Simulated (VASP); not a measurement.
# TiSi2: P into a neighbouring Ti vacancy, part 3 of 5

How hard is this move in TiSi2: P into a neighbouring Ti vacancy? Both ends are relaxed first, then a band of images between them. The start is a computed cell from the Materials Project.

VASP 6.6.1, plane waves and PAW; the level of theory is named at each step.

So far. Step 3 (Relax the start): The run ended after 22 ionic steps, 1.437 eV below its first step, once the forces on the free atoms met EDIFFG = -0.05. Step 3 (Relax the start): P moved by 0.81 Å, so this state is no longer the site that was set up, and the path will join the minima actually found.

## 4. Relax the end

Level of this step: PBEsol; plane waves and PAW (Ti, P, Si) (VASP).

The end state is relaxed in the same way, so that both ends share their errors.

Input file INCAR:

```
SYSTEM = Ti6Si16P
PREC = Normal
ENCUT = 280
EDIFF = 1E-05
NELM = 120
ISMEAR = 1
SIGMA = 0.15
LREAL = Auto
ALGO = Fast
GGA = PS
NBANDS = 69
LASPH = .TRUE.
LORBIT = 11
LWAVE = .FALSE.
LCHARG = .FALSE.
KPAR = 3
IBRION = 2
NSW = 60
ISIF = 2
EDIFFG = -0.05
POTIM = 0.4
MAXMIX = 40
ISYM = 0
```

Input file POSCAR:

```
Ti6Si16P
1.0
    1.7584946145      6.6672545977      3.5636577142
    1.7584946145     -6.6672545977      3.5636577142
    7.0339784580      0.0000000000      0.0000000000
Ti P Si
6 1 16
Direct
    0.5236900565      0.7246401600      0.6886407581
    0.0245276037      0.2268947917      0.4348389787
    0.0180122233      0.2236714995      0.9421263705
    0.9788188175      0.7755324636      0.5610993816
    0.4715120482      0.2717804441      0.3147274412
    0.4765348273      0.2698719917      0.8159112089
    0.5246708332      0.7279579509      0.1868398219
    0.8746188233      0.3748489800      0.1901245046
    0.8697675668      0.3676001635      0.6899220741
    0.3705500431      0.8714505974      0.4391055955
    0.3759435029      0.8788967195      0.9372362470
    0.6299236182      0.1269167897      0.0604327969
    0.6199369690      0.1215643549      0.5657134684
    0.1234006634      0.6227349647      0.3184515621
    0.1276038824      0.6271785200      0.8117145715
    0.1830454272      0.0629442005      0.1885990625
    0.1853478836      0.0683892286      0.6879008642
    0.6758226637      0.5603363368      0.4452933240
    0.6860427996      0.5583397986      0.9406583471
    0.3134942311      0.4317874617      0.0601234222
    0.3159407331      0.4370449750      0.5603147699
    0.8148914257      0.9341178323      0.3115952726
    0.8118233903      0.9328427660      0.8114317729
```

Input file KPOINTS:

```
Automatic mesh
0
Gamma
3 3 3
0 0 0
```

The projector-augmented-wave data sets are Ti, P and Si (PBE family, release 64).

Command:

```bash
$ mpirun -np 3 vasp_std
```

The log of the run:

```text
[... set-up lines as in an earlier step ...]
 entering main loop
       N       E                     dE             d eps       ncg     rms          rms(c)
DAV:   1     0.352877007930E+03    0.35288E+03   -0.21394E+04  1932   0.710E+02
DAV:   2    -0.106291158890E+03   -0.45917E+03   -0.43229E+03  1932   0.206E+02
DAV:   3    -0.163603713776E+03   -0.57313E+02   -0.54254E+02  2648   0.676E+01
DAV:   4    -0.166094540212E+03   -0.24908E+01   -0.24563E+01  2512   0.152E+01
DAV:   5    -0.166154469054E+03   -0.59929E-01   -0.59720E-01  2504   0.241E+00    0.451E+01
RMM:   6    -0.155966732206E+03    0.10188E+02   -0.72095E+01  1935   0.303E+01    0.111E+01
RMM:   7    -0.154872659666E+03    0.10941E+01   -0.11276E+01  1932   0.138E+01    0.130E+01
RMM:   8    -0.155013486031E+03   -0.14083E+00   -0.56523E+00  1987   0.647E+00    0.321E+00
RMM:   9    -0.154932329534E+03    0.81156E-01   -0.13767E+00  1935   0.452E+00    0.314E+00
RMM:  10    -0.154884572288E+03    0.47757E-01   -0.51429E-01  1932   0.268E+00    0.277E+00
RMM:  11    -0.154860559485E+03    0.24013E-01   -0.21436E-01  1932   0.198E+00    0.644E-01
RMM:  12    -0.154870348853E+03   -0.97894E-02   -0.10930E-01  2036   0.679E-01    0.750E-01
RMM:  13    -0.154864276560E+03    0.60723E-02   -0.64271E-02  1932   0.982E-01    0.431E-01
RMM:  14    -0.154863105797E+03    0.11708E-02   -0.88378E-03  1933   0.336E-01    0.160E-01
RMM:  15    -0.154863110533E+03   -0.47360E-05   -0.24439E-03  2082   0.117E-01    0.116E-01
RMM:  16    -0.154862968744E+03    0.14179E-03   -0.37443E-04  1938   0.681E-02    0.534E-02
RMM:  17    -0.154862947401E+03    0.21342E-04   -0.60741E-04  1935   0.673E-02    0.273E-02
RMM:  18    -0.154862948241E+03   -0.83952E-06   -0.12318E-04  1879   0.432E-02    0.214E-02
RMM:  19    -0.154862944929E+03    0.33120E-05   -0.43194E-05  1601   0.215E-02
   1 F= -.15486294E+03 E0= -.15486274E+03  d E =-.154863E+03
 curvature:   0.00 expect dE= 0.000E+00 dE for cont linesearch  0.000E+00
 trial: gam= 0.00000 g(F)=  0.369E+00 g(S)=  0.000E+00 ort = 0.000E+00 (trialstep = 0.100E+01)
 search vector abs. value=  0.369E+00
 bond charge predicted
       N       E                     dE             d eps       ncg     rms          rms(c)
DAV:   1    -0.155132848301E+03   -0.26990E+00   -0.53996E+00  2184   0.639E+00    0.940E-01
RMM:   2    -0.155150633614E+03   -0.17785E-01   -0.32763E-01  1932   0.235E+00    0.807E-01
RMM:   3    -0.155154818879E+03   -0.41853E-02   -0.71320E-02  1964   0.987E-01    0.555E-01
RMM:   4    -0.155150443020E+03    0.43759E-02   -0.26596E-02  1933   0.652E-01    0.344E-01
RMM:   5    -0.155150146573E+03    0.29645E-03   -0.67018E-03  1944   0.348E-01    0.200E-01
RMM:   6    -0.155150301709E+03   -0.15514E-03   -0.27493E-03  2075   0.150E-01    0.760E-02
RMM:   7    -0.155150237922E+03    0.63787E-04   -0.58358E-04  1977   0.876E-02    0.382E-02
RMM:   8    -0.155150260491E+03   -0.22569E-04   -0.29836E-04  2007   0.423E-02    0.177E-02
RMM:   9    -0.155150256553E+03    0.39378E-05   -0.48085E-05  1696   0.247E-02
   2 F= -.15515026E+03 E0= -.15515093E+03  d E =-.287312E+00
[... from here on, the cycles between the ionic steps are left out ...]
   3 F= -.15529512E+03 E0= -.15529638E+03  d E =-.432171E+00
   4 F= -.15542394E+03 E0= -.15542482E+03  d E =-.128827E+00
   5 F= -.15551348E+03 E0= -.15551374E+03  d E =-.218366E+00
   6 F= -.15561627E+03 E0= -.15561607E+03  d E =-.102783E+00
   7 F= -.15566535E+03 E0= -.15566469E+03  d E =-.151866E+00
   8 F= -.15575886E+03 E0= -.15575825E+03  d E =-.935127E-01
   9 F= -.15581808E+03 E0= -.15581772E+03  d E =-.152730E+00
  10 F= -.15592072E+03 E0= -.15592058E+03  d E =-.102639E+00
  11 F= -.15596316E+03 E0= -.15596332E+03  d E =-.145085E+00
  12 F= -.15603338E+03 E0= -.15603372E+03  d E =-.702174E-01
  13 F= -.15604668E+03 E0= -.15604704E+03  d E =-.835219E-01
  14 F= -.15611145E+03 E0= -.15611202E+03  d E =-.647634E-01
  15 F= -.15613153E+03 E0= -.15613240E+03  d E =-.848454E-01
  16 F= -.15618423E+03 E0= -.15618534E+03  d E =-.527014E-01
  17 F= -.15621586E+03 E0= -.15621741E+03  d E =-.843264E-01
  18 F= -.15627212E+03 E0= -.15627381E+03  d E =-.562667E-01
  19 F= -.15630136E+03 E0= -.15630334E+03  d E =-.855033E-01
  20 F= -.15633772E+03 E0= -.15634023E+03  d E =-.363639E-01
  21 F= -.15634421E+03 E0= -.15634700E+03  d E =-.428493E-01
  22 F= -.15635812E+03 E0= -.15636087E+03  d E =-.139094E-01
  23 F= -.15635848E+03 E0= -.15636124E+03  d E =-.142763E-01
  24 F= -.15636412E+03 E0= -.15636681E+03  d E =-.563225E-02
  25 F= -.15636460E+03 E0= -.15636728E+03  d E =-.611857E-02
 curvature:  -2.23 expect dE=-0.270E-02 dE for cont linesearch -0.788E-05
 trial: gam= 0.26496 g(F)=  0.121E-02 g(S)=  0.000E+00 ort = 0.149E-03 (trialstep = 0.226E+01)
 search vector abs. value=  0.173E-02
 bond charge predicted
       N       E                     dE             d eps       ncg     rms          rms(c)
DAV:   1    -0.156366341387E+03   -0.17430E-02   -0.10923E-01  1962   0.937E-01    0.114E-01
RMM:   2    -0.156366542152E+03   -0.20077E-03   -0.36562E-03  1932   0.255E-01    0.104E-01
RMM:   3    -0.156366569211E+03   -0.27059E-04   -0.89814E-04  1994   0.106E-01    0.603E-02
RMM:   4    -0.156366557604E+03    0.11607E-04   -0.22049E-04  2023   0.551E-02    0.426E-02
RMM:   5    -0.156366550447E+03    0.71572E-05   -0.74274E-05  1933   0.311E-02
  26 F= -.15636655E+03 E0= -.15636914E+03  d E =-.194692E-02
 trial-energy change:   -0.001947  1 .order   -0.001886   -0.002827   -0.000944
 step:   3.1528(harm=  3.3955)  dis= 0.00601  next Energy=  -156.366740 (dE=-0.214E-02)
 reached required accuracy - stopping structural energy minimisation
```

It took 6.5 min on 3 MPI ranks of Intel Xeon 6975P-C (Granite Rapids), shared host; peak memory 0.71 GiB; 17 min of CPU time.

From OUTCAR (step 4):

```text
 Found     14 irreducible k-points:

   NELECT =      93.0000    total number of electrons

 E-fermi :   8.1409

 k-point     1 :       0.0000    0.0000    0.0000
  band No.  band energies     occupation
    ...
     43       7.0444      2.00000
     44       7.2049      2.00000
     45       7.3056      2.00000
     46       7.5325      2.00000
     47       7.8969      2.04371
     48       8.3763     -0.04898
     49       9.1090     -0.00000
     50       9.1805     -0.00000
     51       9.2951     -0.00000
     52       9.3361     -0.00000
    ...

 k-point     2 :       0.3333   -0.0000    0.0000
  band No.  band energies     occupation
    ...
     43       7.3583      2.00000
     44       7.5155      2.00000
     45       7.7224      2.00058
     46       7.9600      2.07080
     47       8.1219      1.21244
     48       8.6171     -0.00007
     49       8.8054     -0.00000
     50       8.9589     -0.00000
     51       9.0693     -0.00000
     52       9.2198     -0.00000
    ...

  Total        1.1127346     -6.2192871     -3.1290023      1.0873416      0.5149711      0.7188971
  in kB        5.3336944    -29.8110406    -14.9983132      5.2119777      2.4684218      3.4459049
  external PRESSURE =     -13.1585531 kB  Pullay stress =       0.0000000 kB

 POSITION                                       TOTAL-FORCE (eV/Angst)
 -----------------------------------------------------------------------------------
      7.04729     -1.43456      4.44288        -0.001554     -0.005810      0.009301
      3.50777     -1.43162      0.84658        -0.008008      0.001556     -0.001766
      7.05219     -1.44489      0.92646         0.010220      0.000018     -0.016085
      7.03507      1.31769      6.28644        -0.005479     -0.010751     -0.007045
      3.52012      1.29410      2.63893        -0.007932     -0.008943     -0.000052
      7.04676      1.28259      2.67015        -0.003124      0.000895     -0.007169
      3.50701     -0.55752      4.45506         0.006763     -0.012170      0.012635
      3.51659      3.19996      4.45218         0.009001      0.004878     -0.000962
      7.02761      3.29554      4.45796         0.002623     -0.002374     -0.006335
      5.27349     -3.33426      4.45179         0.015391     -0.015660      0.003062
      8.81021     -3.45295      4.42952        -0.009228      0.006470     -0.003966
      1.75403      3.39594      2.62813         0.009359     -0.026637      0.008967
      5.29405      3.28115      2.63277         0.005942     -0.016739     -0.004269
      3.48872     -3.33049      2.67622         0.012783      0.018277      0.008744
      7.04842     -3.42561      2.67364         0.005327     -0.001611     -0.012591
      1.65627      0.69361      0.81141        -0.020953      0.015309      0.007361
      5.40516      0.73797      0.82383        -0.004409      0.010637     -0.006968
      5.24971      1.03104      4.54591         0.004738      0.025344      0.018441
      8.82492      1.05108      4.54233        -0.027602     -0.018616      0.001031
      1.81035     -0.83827      2.70660        -0.002340      0.016216     -0.002369
      5.22995     -0.87075      2.70320         0.001671      0.015898     -0.008891
      5.18296     -0.91682      6.13215         0.013955      0.015928      0.003100
      8.88418     -0.88585      6.15506        -0.007144     -0.012112      0.005826
 -----------------------------------------------------------------------------------
    total drift:                               -0.018463      0.014060     -0.007266

  FREE ENERGIE OF THE ION-ELECTRON SYSTEM (eV)
  ---------------------------------------------------
  free  energy   TOTEN  =      -156.3665504468 eV

  energy  without entropy=     -156.3743279658  energy(sigma->0) =     -156.36914295

 total charge
# of ion       s       p       d       tot
------------------------------------------
    1        0.425   0.653   2.777   3.855
    2        0.420   0.637   2.740   3.797
    3        0.428   0.668   2.821   3.917
    4        0.431   0.664   2.819   3.913
    5        0.420   0.652   2.794   3.866
    6        0.422   0.652   2.796   3.870
    7        1.095   1.383   0.000   2.478
    8        0.760   0.880   0.000   1.640
    9        0.761   0.878   0.000   1.640
   10        0.769   0.865   0.000   1.634
   11        0.768   0.856   0.000   1.624
   12        0.766   0.858   0.000   1.624
   13        0.764   0.882   0.000   1.645
   14        0.772   0.842   0.000   1.613
   15        0.764   0.869   0.000   1.633
   16        0.787   0.865   0.000   1.652
   17        0.784   0.851   0.000   1.636
   18        0.796   0.832   0.000   1.628
   19        0.798   0.834   0.000   1.632
   20        0.789   0.873   0.000   1.662
   21        0.787   0.855   0.000   1.642
   22        0.786   0.853   0.000   1.639
   23        0.783   0.855   0.000   1.639
--------------------------------------------------
tot         16.075  19.057  16.747  51.879

[... 6 parts as in an earlier step ...]

[... 6 further parts left out ...]
```

Step by step (22 of 26):

```tsv
step	energy less that of the first step (eV)	largest force (eV/Å)
1	0.0000	1.3001
2	-0.2873	0.8152
3	-0.4322	0.6272
5	-0.6505	0.7174
6	-0.7533	0.7748
7	-0.8024	0.7111
8	-0.8959	0.5993
9	-0.9551	0.4706
11	-1.1002	0.5717
12	-1.1704	0.4957
13	-1.1837	0.6244
14	-1.2485	0.5481
15	-1.2686	0.5944
16	-1.3213	0.5173
18	-1.4092	0.3747
19	-1.4384	0.3893
20	-1.4748	0.1842
21	-1.4813	0.2528
22	-1.4952	0.1136
24	-1.5012	0.0527
25	-1.5017	0.0617
26	-1.5036	0.0333
```

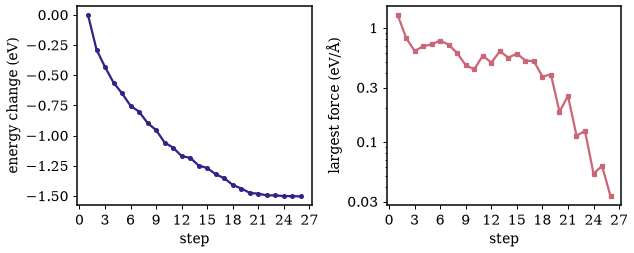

Energy and largest force along the relaxation.

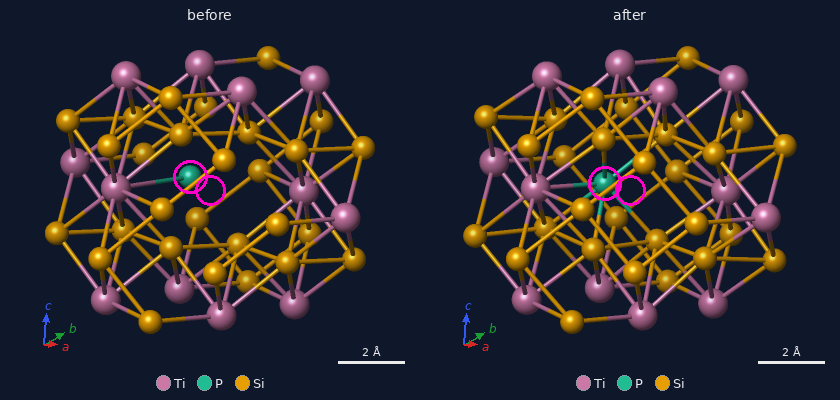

Before and after: the atoms that start within 5 Å of the centre. P7, which moves most, is ringed if it is among them. A ring with no atom in it marks the empty centre.

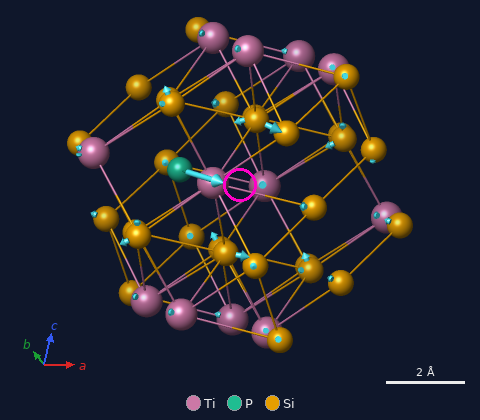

Displacements in the relaxation near the centre, exaggerated; the longest in the cell stands for 0.80 Å. A ring marks the centre wherever it is empty.

The atoms that moved most (Å):

```tsv
atom	dx	dy	dz	length
P7	-0.010	0.798	-0.009	0.798
Si18	-0.056	0.261	0.141	0.302
Si19	0.020	0.200	0.108	0.228
Si22	-0.084	-0.122	-0.101	0.179
Si16	-0.103	-0.107	-0.065	0.162
Si17	0.120	-0.042	-0.080	0.151
Si23	0.109	-0.079	-0.062	0.148
Si8	-0.018	-0.132	0.000	0.133
```

The relaxed structure:

```cif
data_structure
_symmetry_space_group_name_H-M 'P 1'
_symmetry_Int_Tables_number 1
_cell_length_a 7.7617
_cell_length_b 7.7617
_cell_length_c 7.0340
_cell_angle_alpha 76.905
_cell_angle_beta 76.905
_cell_angle_gamma 118.407
_cell_volume 334.25
loop_
_atom_site_label
_atom_site_type_symbol
_atom_site_fract_x
_atom_site_fract_y
_atom_site_fract_z
_atom_site_occupancy
Ti1 Ti 0.51578 0.73094 0.69021 1
Ti2 Ti 0.01142 0.22614 0.43930 1
Ti3 Ti 0.02163 0.23834 0.93760 1
Ti4 Ti 0.98084 0.78320 0.55914 1
Ti5 Ti 0.46731 0.27321 0.31532 1
Ti6 Ti 0.47082 0.27845 0.81450 1
P7 P 0.58326 0.66688 0.18605 1
Si8 Si 0.86464 0.38469 0.18761 1
Si9 Si 0.87262 0.37833 0.68636 1
Si10 Si 0.37456 0.87466 0.43741 1
Si11 Si 0.36254 0.88043 0.94178 1
Si12 Si 0.62341 0.11407 0.06500 1
Si13 Si 0.61546 0.12333 0.56794 1
Si14 Si 0.12572 0.62525 0.30824 1
Si15 Si 0.11823 0.63202 0.81449 1
Si16 Si 0.16586 0.06183 0.17854 1
Si17 Si 0.17093 0.06024 0.71064 1
Si18 Si 0.71514 0.56049 0.42743 1
Si19 Si 0.71614 0.55849 0.93596 1
Si20 Si 0.31689 0.44262 0.06750 1
Si21 Si 0.31397 0.44457 0.55389 1
Si22 Si 0.79162 0.92913 0.30666 1
Si23 Si 0.79715 0.93002 0.83124 1
```

Numbers from this step:

```
electronic cycles       : 211
free energy (TOTEN)     : -156.3666 eV
energy at zero smearing : -156.3691 eV
Fermi energy            : 8.141 eV
```

The run ended after 26 ionic steps, 1.504 eV below its first step, once the forces on the free atoms met EDIFFG = -0.05.

(Part 3 of 5 ends here.)

[Lines on the potential files, build, host, timing and source positions are cut from VASP's logs without a mark.]

[Logs are printed without paths, hosts, clocks, repeated set-up lines and the standing remarks that a program may print on its own settings, such as how far it seeks lower states.]

[Hosts, paths, dates, database ids (printed as entryN), source tags and the programs' standing remarks are cut or masked in the printed files.]

[Runs that stopped without an error message from VASP are left out.]
